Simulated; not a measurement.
# Majority and minority states of GdIn₃

GdIn₃ in the cubic space group Pm3̄m, a = 4.639 Å. Calculated with the LDA+U functional (a plane-wave cutoff of 420 eV and 8 × 8 × 8 k-points); the density of states was taken on 10 × 10 × 10 k-points. An effective U acts on Gd f (6 eV). Moments: Gd 7.1 μB, on a single atom of the cell; whether another order lies lower isn't shown here.

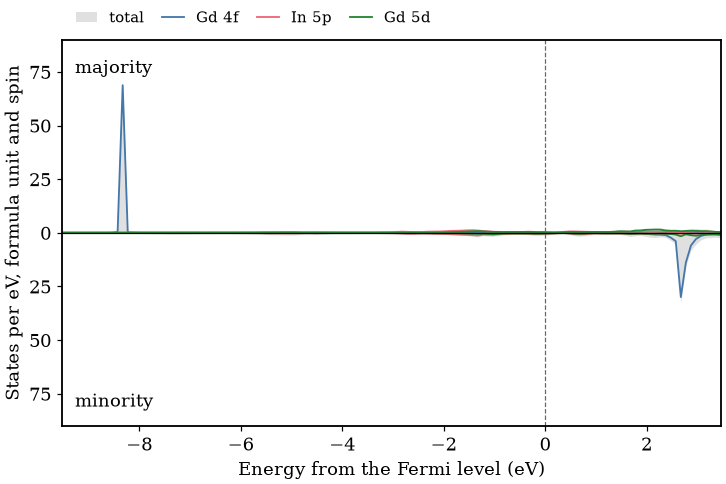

Filled majority states outnumber filled minority ones by 7.15 per formula unit: that is the net spin moment in μB. At the Fermi level the two spins have 0.77 (majority) and 1.1 (minority) states per eV and formula unit.

The run has no spin–orbit coupling, which matters for In. The structure is taken as given: this run doesn't tell whether it is the form that the compound takes at room conditions.

The run (SCF, states at listed k-points, bands and DOS, LDA+U, spin-polarised, GdIn3, 4 atoms, k-mesh 8×8×8, cutoff 420 eV, dense mesh 10×10×10) took 12 s on 4 threads of Intel Xeon Platinum 8488C (Sapphire Rapids), shared host.
